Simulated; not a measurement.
## Run report: Si, single-point calculation (part 1 of 3)

- system: Si (slab, 17 atoms in the cell)
- method: DFT PBE+D3(BJ), scalar-relativistic, plane waves, PAW, PAW set soft_1, spin-polarised

The structure derives from an entry of the Crystallography Open Database. Figures and captions count atoms from 1; the log counts them from 0 in places.

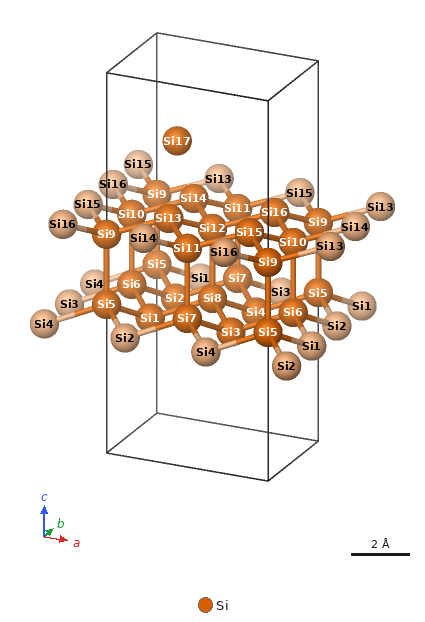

**Figure 1.** The structure as given in the input (ball-and-stick view of the cell of the calculation, with the vacuum cut short, seen slightly off an axis; neighbours outside the cell are drawn fainter; atoms are numbered from 1 in the order of the input). An atom can appear more than once, as a periodic image.

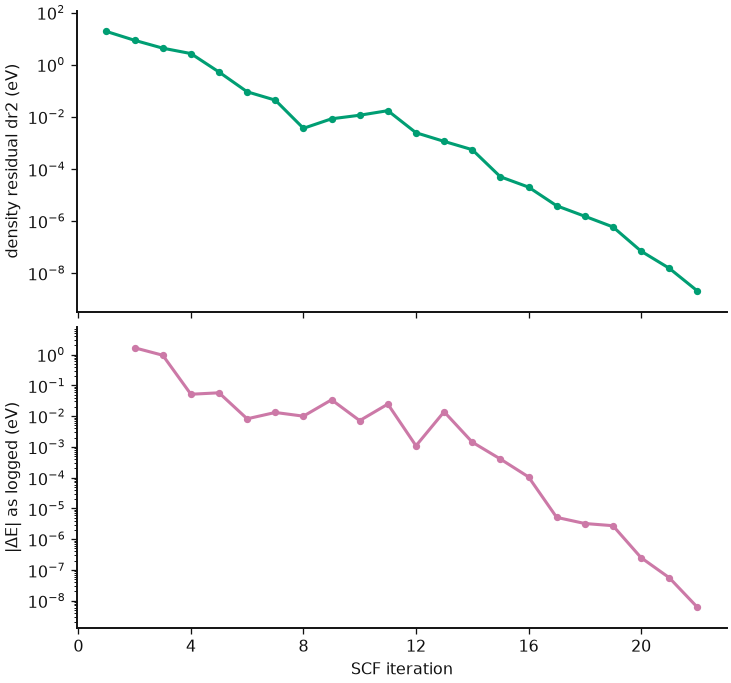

**Figure 2.** Convergence of the self-consistent field: density residual dr2 and size of the energy change against the SCF iteration. The residual comes down, with one marked jump up, by a factor of about 2.5, at step 9.

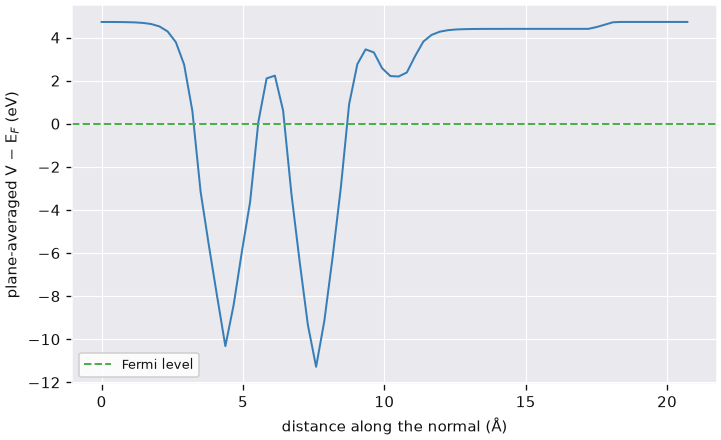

**Figure 3.** Plane average of the electrostatic potential energy of an electron across the cell, from the Fermi level. The vacuum level lies 4.41 eV above the Fermi level on the upper side and 4.73 eV on the lower.

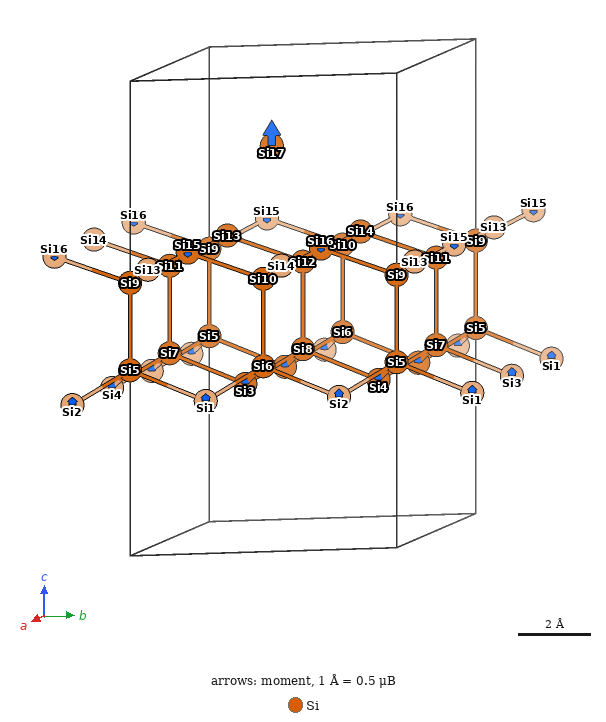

**Figure 4.** Magnetic moments of the sites as blue arrows (ball-and-stick view of the cell of the calculation, with the vacuum cut short, seen slightly off an axis; neighbours outside the cell are drawn fainter; atoms are numbered from 1 in the order of the input); small moments hardly show. The run is collinear, so the axis drawn is arbitrary. Site moments: Si17 (0.37 μB); Si4 (0.13 μB); Si2, Si3 (0.12 μB); Si1 (0.11 μB); Si15 (−0.07 μB); Si16 (−0.06 μB). They are counted near the atoms and needn't add up to the moment of the cell.

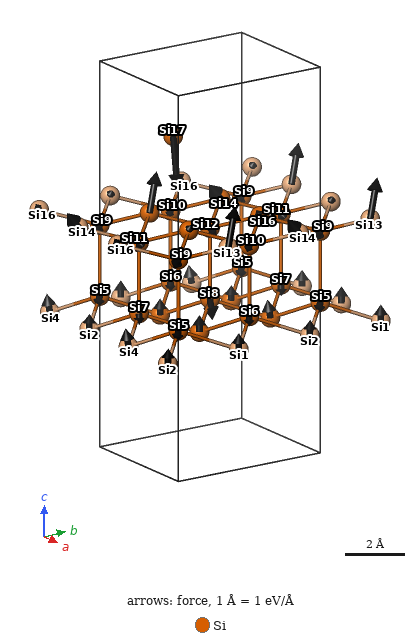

**Figure 5.** Forces on the atoms as black arrows (ball-and-stick view of the cell of the calculation, with the vacuum cut short, seen slightly off an axis; neighbours outside the cell are drawn fainter; atoms are numbered from 1 in the order of the input). The largest act on Si17 (1.80 eV/Å); Si13 (1.47 eV/Å); Si14 (0.78 eV/Å); Si8 (0.74 eV/Å), among others. The geometry is not a stationary point of this energy.

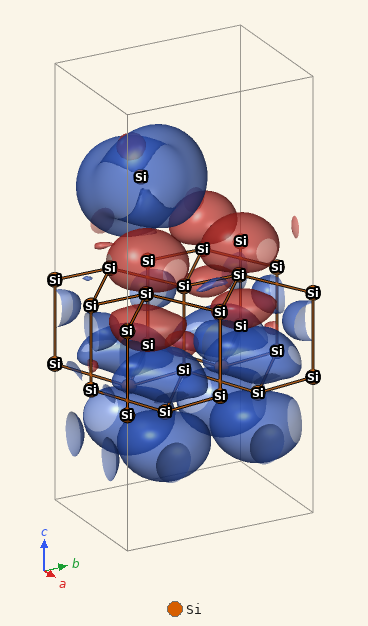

**Figure 6.** Isosurfaces of the spin density (up minus down) at +0.008 (blue) and −0.008 e/Å³ (red), seen slightly off an axis. Sticks mark near contacts. The spin density sits on Si: +0.4 μB in one cell of 17 atoms. The cell of the calculation (17 atoms) carries 2.0 μB net. In a PAW calculation such maps are meaningful between the atoms, not at the nuclei.

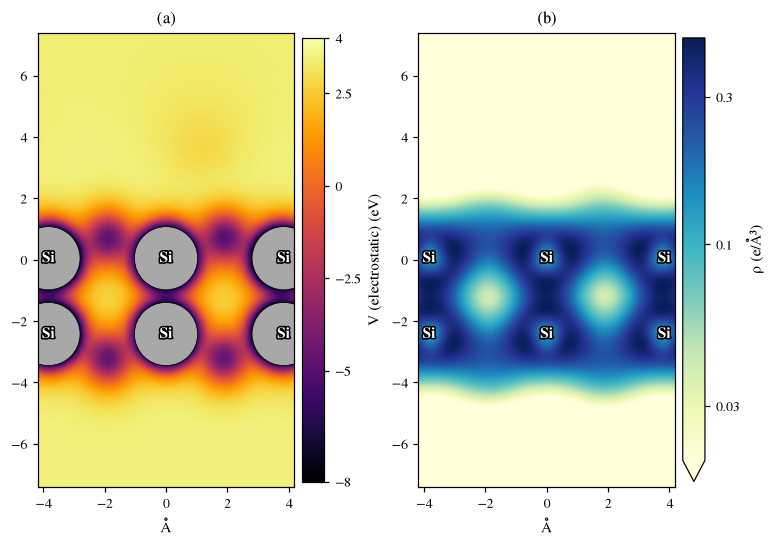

**Figure 7.** (a) electrostatic potential energy of an electron; (b) valence pseudo-density on the (010) plane of the calculation cell, a cut from vacuum to vacuum. Grey discs, where drawn, cover atomic cores. Si–Si (2.47 Å): ρ is about 0.44 e/Å³ halfway, a local maximum along the line. The density dies away to nearly zero in the vacuum.

The input and output of the run follow.

**Input**
```yaml
crystal:
  lattice:
    - [7.6666885207, 0.0, 0.0]
    - [-3.8333442603, 6.6395470218, 0.0]
    - [0.0, 0.0, 21.0083834853]
  atoms:
    - { symbol: Si, position: [0.1666666667, 0.3333333333, 0.1904001801] }
    - { symbol: Si, position: [0.1666666667, 0.8333333333, 0.1904001801] }
    - { symbol: Si, position: [0.6666666667, 0.3333333333, 0.1904001801] }
    - { symbol: Si, position: [0.6666666667, 0.8333333333, 0.1904001801] }
    - { symbol: Si, position: [0.0, 0.0, 0.2276461739] }
    - { symbol: Si, position: [0.0, 0.5, 0.2276461739] }
    - { symbol: Si, position: [0.5, 0.0, 0.2276461739] }
    - { symbol: Si, position: [0.5, 0.5, 0.2276461739] }
    - { symbol: Si, position: [0.0, 0.0, 0.3452231042] }
    - { symbol: Si, position: [0.0, 0.5, 0.3452231042] }
    - { symbol: Si, position: [0.5, 0.0, 0.3452231042] }
    - { symbol: Si, position: [0.5, 0.5, 0.3452231042] }
    - { symbol: Si, position: [0.3333333333, 0.1666666667, 0.3764394101] }
    - { symbol: Si, position: [0.3333333333, 0.6666666667, 0.3764394101] }
    - { symbol: Si, position: [0.8333333333, 0.1666666667, 0.3764394101] }
    - { symbol: Si, position: [0.8333333333, 0.6666666667, 0.3764394101] }
    - { symbol: Si, position: [0.3333333333, 0.3333333333, 0.4954395226], spin: 2.0 }
basis:
  ecutwfc: 420
kpoints:
  mp_grid: { grid: [6, 6, 1] }
hamiltonian:
  xc: pbe
  pseudopotentials: { kind: paw, paw: { folder: soft_1 } }
  dispersion: d3bj
scf:
  occupations: { method: gaussian, width: 0.05 }
output:
  forces: true
  eigenvalues: true
  populations: true
  write_density: true
  write_potential: true
  elf: true
  volumetric_format: npy
magnetization:
  spin_polarized: true
efield:
  axis: 3
  dipole_correction: true
  ramp_width: 0.04
```

Launched with:
```bash
dft run input.yaml --threads 1 --pin off --max-ram 3072MiB --backend cpu --events-out ev --progress --plain --runs-dir out
```

**Log**
```
Engine: dft, aarch64-unknown-linux-gnu
Pseudopotentials: kind: paw
Pseudopotential: Si, paw, valence charge 4, recommended cutoff 420 eV (normal), [file]
Functional definition: PBE
  parameter kappa = 0.804
  parameter beta = 0.06672455060314922
  exchange = pbe_x(kappa = kappa, mu = beta*pi^2/3)
  correlation = pbe_c(beta = beta)
Crystal: 17 atoms, lattice volume = 1069.397 Å³
Basis set: ecut = 420 eV, 20873 PW (Γ), exchange–correlation on 108×108×288 points (8 copies of the dense FFT grid, shifted against one another)
Bands: 52, of which v1, the nominal top of the filled ones, is band 34 counted from 1 (33 counted from 0)
Symmetry: 1 space group operations
k-points: 20 of 36 (time reversal used)
Non-local potential: Si, projectors of the file, l = 0: 2, l = 1: 2, l = 2: 1
PAW form: soft (Blöchl's): semilocal exchange-correlation on the pseudo side does not see the compensation charge
PAW one-centre angular grid: Si, 110 points (default); XC on 64 Gauss nodes
Initial density: superposition of atomic densities (neutral atoms: chi_scale 0, normalization atom)
Starting moments: Σ|m| = 2 μB on 1 of 17 sites
Initial wavefunctions: pseudopotential atomic-orbital guess
Functional: x = pbe(κ = 0.804, μ = 0.2195149727645171), c = pbe(β = 0.06672455060314922)
```

Timing: the PBE+D3(BJ) single point behind this (17 atoms in its input) needed 9.2 min of wall time on one thread of Arm Neoverse V1, with a peak memory of 2.1 GiB. The host was shared, so the time is rough. The program was a development build.
